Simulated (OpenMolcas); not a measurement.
## Multiconfigurational calculation, with input and output: Fe⁴⁺

Fe⁴⁺, among 6 point charges of −2 e at 1.97 Å, trigonal antiprism (D3d), axial distortion 0.95, whose field is part of the energies. Computed at this level: state-averaged SS-CASPT2, IPEA shift 0.25, imaginary shift 0.1 hartree, closed shells 3s 3p correlated, active space 4 electrons in the shell 3d, basis ANO-RCC-VTZP, DKH2 scalar Hamiltonian, spin-orbit coupling by RASSI with atomic mean-field integrals (OpenMolcas).

Summary:

- outcome: converged
- energy of the lowest spin-free term: −1280.73608 hartree
- energy of the lowest spin-orbit level: −1280.73754 hartree
- CASPT2 correlation energy: −0.3335 hartree
- largest spread among components of a term: 150.8 cm⁻¹
- lowest reference weight: 0.951
- hardware: 1 thread of Intel Xeon (Granite Rapids), 64 GiB of memory available, shared host
- wall time: 8.5 s

Remarks:

The components of ¹E, which symmetry makes degenerate, are split by 151 cm⁻¹ in CASPT2, and those of 7 more by over 50 cm⁻¹. This is an artefact; the levels of such states rest on averages and are uncertain by about as much. To bear in mind: point charges lack covalency, field too small at true ligand charges; small active space favours high spin, ground spin may be wrong.

Input file:
```
&GATEWAY
Coord
1

Fe 0.0 0.0 0.0
Basis=ANO-RCC-VTZP
Group=XYZ
NoMove
AngMom=0.0 0.0 0.0
AMFI
XField
3 Angstrom 0
0.000000 1.552356 1.212885 -2.000000
1.344380 -0.776178 1.212885 -2.000000
1.344380 0.776178 -1.212885 -2.000000
&SEWARD
&RASSCF
FileOrb=start.orb
Symmetry=1
Spin=5
nActEl=4 0 0
Inactive=3 6
Ras2=5 0
CIRoot=5 5 1
SDav=5
CIMx=300
Iter=120 100
PrWF=0.3
OrbListing=Nothing
MaxOrb=0
>>> COPY $Project.JobIph JOB001
&RASSCF
FileOrb=start.orb
Symmetry=1
Spin=3
nActEl=4 0 0
Inactive=3 6
Ras2=5 0
CIRoot=45 45 1
SDav=45
CIMx=300
Iter=120 100
PrWF=0.3
OrbListing=Nothing
MaxOrb=0
>>> COPY $Project.JobIph JOB002
&RASSCF
FileOrb=start.orb
Symmetry=1
Spin=1
nActEl=4 0 0
Inactive=3 6
Ras2=5 0
CIRoot=50 50 1
SDav=50
CIMx=300
Iter=120 100
PrWF=0.3
OrbListing=Nothing
MaxOrb=0
>>> COPY $Project.JobIph JOB003
&RASSI
NrOfJobIphs=3 5 45 50
1 2 3 4 5
1 2 3 4 5 6 7 8 9 10 11 12 13 14 15 16 17 18 19 20 21 22 23 24 25 26 27
28 29 30 31 32 33 34 35 36 37 38 39 40 41 42 43 44 45
1 2 3 4 5 6 7 8 9 10 11 12 13 14 15 16 17 18 19 20 21 22 23 24 25 26 27
28 29 30 31 32 33 34 35 36 37 38 39 40 41 42 43 44 45 46 47 48 49 50
IphNames
JOB001
JOB002
JOB003
EJob
SpinOrbit
DIPRint=1.0
SOCoupling=1000.0
Subsets=2
Property=9
'ANGMOM' 1 'ANGMOM' 2 'ANGMOM' 3 'MLTPL  1' 1 'MLTPL  1' 2 'MLTPL  1' 3
'AMFI' 1 'AMFI' 2 'AMFI' 3
SOProperty=3
'ANGMOM' 1 'ANGMOM' 2 'ANGMOM' 3
>>> COPY JOB001 $Project.JobIph
&CASPT2
Multistate=5 1 2 3 4 5
NoMult
Frozen=2 3
IPEA=0.25
Imaginary=0.1
MaxIter=60
WThr=0.0 0.3 0.05
PrWF=0.5
NoMix
>>> COPY JOB002 $Project.JobIph
&CASPT2
Multistate=45 1 2 3 4 5 6 7 8 9 10 11 12 13 14 15 16 17 18 19 20 21 22
23 24 25 26 27 28 29 30 31 32 33 34 35 36 37 38 39 40 41 42 43 44 45
NoMult
Frozen=2 3
IPEA=0.25
Imaginary=0.1
MaxIter=60
WThr=0.0 0.3 0.05
PrWF=0.5
NoMix
>>> COPY JOB003 $Project.JobIph
&CASPT2
Multistate=50 1 2 3 4 5 6 7 8 9 10 11 12 13 14 15 16 17 18 19 20 21 22
23 24 25 26 27 28 29 30 31 32 33 34 35 36 37 38 39 40 41 42 43 44 45 46
47 48 49 50
NoMult
Frozen=2 3
IPEA=0.25
Imaginary=0.1
MaxIter=60
WThr=0.0 0.3 0.05
PrWF=0.5
NoMix
```

The file start.orb holds starting orbitals from an earlier step. A driver script formed the levels outside the program, from RASSI's spin-orbit matrix and the CASPT2 energies (for multi-state variants, the effective Hamiltonian), averaged over the components of each term or state. The log and the time are those of the CASPT2 step.

Launched with:
```bash
OMP_NUM_THREADS=1 MOLCAS_MEM=1689 MOLCAS_PROJECT=a pymolcas a.inp > a.log  # once for each step of the input, in one work folder
```

The program's output (extracts):
```
--- CASPT2 ---
Orbital specifications:
      -----------------------

      Symmetry species                           1   2
                                                ag  au
      Frozen orbitals                            2   3
      Inactive orbitals                          1   3
      Active orbitals                            5   0
      Secondary orbitals                        22  23
      Deleted orbitals                           0   0
      Number of basis functions                 30  29
Type of calculation                        SS-CASPT2
      Fock operator                              state-specific
      IPEA shift                                 0.25
      Real shift                                 0.00
      Imaginary shift                            0.10
      The input orbitals will be transformed to quasi-canonical
Reference energy:       -1280.4026070603
      E2 (Non-variational):      -0.3334470964
      Shift correction:          -0.0000506744
      E2 (Variational):          -0.3334977708
      Total energy:           -1280.7361048311
      Residual norm:              0.0000001673
      Reference weight:           0.96376
      Contributions to the CASPT2 correlation energy
      Active & Virtual Only:         -0.0413838929
      One Inactive Excited:          -0.1703879416
      Two Inactive Excited:          -0.1216752619
Reference energy:       -1280.4026070522
      E2 (Non-variational):      -0.3333922365
      Shift correction:          -0.0000506351
      E2 (Variational):          -0.3334428716
      Total energy:           -1280.7360499239
      Residual norm:              0.0000001823
      Reference weight:           0.96377
      Contributions to the CASPT2 correlation energy
      Active & Virtual Only:         -0.0413452583
      One Inactive Excited:          -0.1703900194
      Two Inactive Excited:          -0.1216569588
::    CASPT2 Root  1     Total energy:  -1280.73610483
::    CASPT2 Root  2     Total energy:  -1280.73604992
::    CASPT2 Root  3     Total energy:  -1280.72779940
::    CASPT2 Root  4     Total energy:  -1280.72175276
::    CASPT2 Root  5     Total energy:  -1280.72183718
--- CASPT2 ---
Orbital specifications:
      -----------------------

      Symmetry species                           1   2
                                                ag  au
      Frozen orbitals                            2   3
      Inactive orbitals                          1   3
      Active orbitals                            5   0
      Secondary orbitals                        22  23
      Deleted orbitals                           0   0
      Number of basis functions                 30  29
Type of calculation                        SS-CASPT2
      Fock operator                              state-specific
      IPEA shift                                 0.25
      Real shift                                 0.00
      Imaginary shift                            0.10
      The input orbitals will be transformed to quasi-canonical
Reference energy:       -1280.2844225822
      E2 (Non-variational):      -0.3388508289
      Shift correction:          -0.0000530018
      E2 (Variational):          -0.3389038306
      Total energy:           -1280.6233264129
      Residual norm:              0.0000006515
      Reference weight:           0.96316
      Contributions to the CASPT2 correlation energy
      Active & Virtual Only:         -0.0445832090
      One Inactive Excited:          -0.1768402730
      Two Inactive Excited:          -0.1174273469
Reference energy:       -1280.2844225796
      E2 (Non-variational):      -0.3388103816
      Shift correction:          -0.0000530062
      E2 (Variational):          -0.3388633878
      Total energy:           -1280.6232859674
      Residual norm:              0.0000006203
      Reference weight:           0.96317
      Contributions to the CASPT2 correlation energy
      Active & Virtual Only:         -0.0445909873
      One Inactive Excited:          -0.1768087499
      Two Inactive Excited:          -0.1174106445
::    CASPT2 Root  1     Total energy:  -1280.62332641
::    CASPT2 Root  2     Total energy:  -1280.62328597
::    CASPT2 Root  3     Total energy:  -1280.62111776
::    CASPT2 Root  4     Total energy:  -1280.61983008
::    CASPT2 Root  5     Total energy:  -1280.61953824
::    CASPT2 Root  6     Total energy:  -1280.61665833
::    CASPT2 Root  7     Total energy:  -1280.61672094
::    CASPT2 Root  8     Total energy:  -1280.61580790
::    CASPT2 Root  9     Total energy:  -1280.61766190
::    CASPT2 Root 10     Total energy:  -1280.61640867
::    CASPT2 Root 11     Total energy:  -1280.61628063
::    CASPT2 Root 12     Total energy:  -1280.61224485
::    CASPT2 Root 13     Total energy:  -1280.61245921
::    CASPT2 Root 14     Total energy:  -1280.61127863
::    CASPT2 Root 15     Total energy:  -1280.60722113
::    CASPT2 Root 16     Total energy:  -1280.60567499
::    CASPT2 Root 17     Total energy:  -1280.60558699
::    CASPT2 Root 18     Total energy:  -1280.60494956
::    CASPT2 Root 19     Total energy:  -1280.59800042
::    CASPT2 Root 20     Total energy:  -1280.59467611
::    CASPT2 Root 21     Total energy:  -1280.59469617
::    CASPT2 Root 22     Total energy:  -1280.59340904
::    CASPT2 Root 23     Total energy:  -1280.59224448
::    CASPT2 Root 24     Total energy:  -1280.59233913
::    CASPT2 Root 25     Total energy:  -1280.59178796
::    CASPT2 Root 26     Total energy:  -1280.58967481
::    CASPT2 Root 27     Total energy:  -1280.58967663
::    CASPT2 Root 28     Total energy:  -1280.58453902
::    CASPT2 Root 29     Total energy:  -1280.58368305
::    CASPT2 Root 30     Total energy:  -1280.58378828
--- CASPT2 ---
Orbital specifications:
      -----------------------

      Symmetry species                           1   2
                                                ag  au
      Frozen orbitals                            2   3
      Inactive orbitals                          1   3
      Active orbitals                            5   0
      Secondary orbitals                        22  23
      Deleted orbitals                           0   0
      Number of basis functions                 30  29
Type of calculation                        SS-CASPT2
      Fock operator                              state-specific
      IPEA shift                                 0.25
      Real shift                                 0.00
      Imaginary shift                            0.10
      The input orbitals will be transformed to quasi-canonical
Reference energy:       -1280.2236685811
      E2 (Non-variational):      -0.3429820106
      Shift correction:          -0.0000534471
      E2 (Variational):          -0.3430354577
      Total energy:           -1280.5667040388
      Residual norm:              0.0000005871
      Reference weight:           0.96262
      Contributions to the CASPT2 correlation energy
      Active & Virtual Only:         -0.0451999515
      One Inactive Excited:          -0.1839592875
      Two Inactive Excited:          -0.1138227716
Reference energy:       -1280.2236685759
      E2 (Non-variational):      -0.3427622925
      Shift correction:          -0.0000532937
      E2 (Variational):          -0.3428155862
      Total energy:           -1280.5664841621
      Residual norm:              0.0000007272
      Reference weight:           0.96267
      Contributions to the CASPT2 correlation energy
      Active & Virtual Only:         -0.0451310183
      One Inactive Excited:          -0.1839174694
      Two Inactive Excited:          -0.1137138048
::    CASPT2 Root  1     Total energy:  -1280.56670404
::    CASPT2 Root  2     Total energy:  -1280.56648416
::    CASPT2 Root  3     Total energy:  -1280.56526211
::    CASPT2 Root  4     Total energy:  -1280.56536608
::    CASPT2 Root  5     Total energy:  -1280.56496460
::    CASPT2 Root  6     Total energy:  -1280.56327969
::    CASPT2 Root  7     Total energy:  -1280.56389315
::    CASPT2 Root  8     Total energy:  -1280.56318654
::    CASPT2 Root  9     Total energy:  -1280.56567049
::    CASPT2 Root 10     Total energy:  -1280.56591805
::    CASPT2 Root 11     Total energy:  -1280.56316785
::    CASPT2 Root 12     Total energy:  -1280.55925009
::    CASPT2 Root 13     Total energy:  -1280.55931075
::    CASPT2 Root 14     Total energy:  -1280.55417870
::    CASPT2 Root 15     Total energy:  -1280.55315526
::    CASPT2 Root 16     Total energy:  -1280.55293810
::    CASPT2 Root 17     Total energy:  -1280.55445385
::    CASPT2 Root 18     Total energy:  -1280.55438474
::    CASPT2 Root 19     Total energy:  -1280.54132463
::    CASPT2 Root 20     Total energy:  -1280.54145775
::    CASPT2 Root 21     Total energy:  -1280.54343916
::    CASPT2 Root 22     Total energy:  -1280.54211113
::    CASPT2 Root 23     Total energy:  -1280.53494198
::    CASPT2 Root 24     Total energy:  -1280.52301906
::    CASPT2 Root 25     Total energy:  -1280.52249476
::    CASPT2 Root 26     Total energy:  -1280.51017965
::    CASPT2 Root 27     Total energy:  -1280.51045583
::    CASPT2 Root 28     Total energy:  -1280.50484254
::    CASPT2 Root 29     Total energy:  -1280.48914579
::    CASPT2 Root 30     Total energy:  -1280.48845586
```

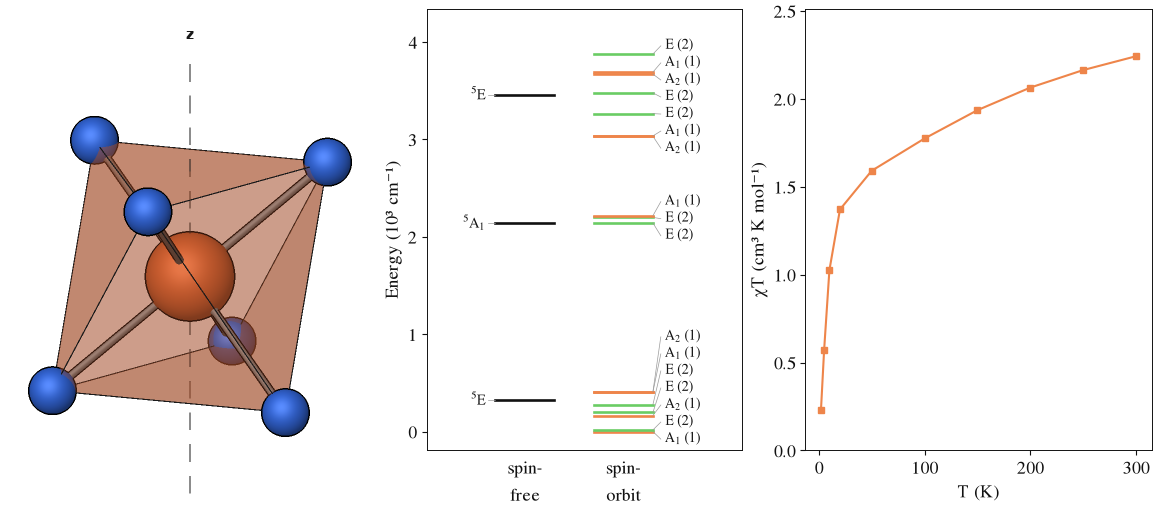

Fig. 1: Fe⁴⁺ (3d⁴) among 6 point charges of −2 e at 1.97 Å, arranged as: trigonal antiprism (D3d), axial distortion 0.95, with its levels and susceptibility. Labels give the representation in O, Td, D4 or D3 as the site allows (double group for half-integer spin) where it could be assigned and, in brackets, the degeneracy; spin-free states, where drawn, share the zero of the spin-orbit levels. Powder susceptibility by Van Vleck's formula. The ground level is A₁, non-degenerate, 100 % from states of spin multiplicity 5. The next level lies at 16 cm⁻¹ (E). The lowest spin-free state is ⁵E, from the free-ion D term; of the same spin there follow at 1,820 cm⁻¹ (⁵A₁) and 3,130 cm⁻¹ (⁵E) above it. χT is 0.228 cm³ K mol⁻¹ at 2 K and 2.24 at 300 K, an effective moment of 4.24 μB.
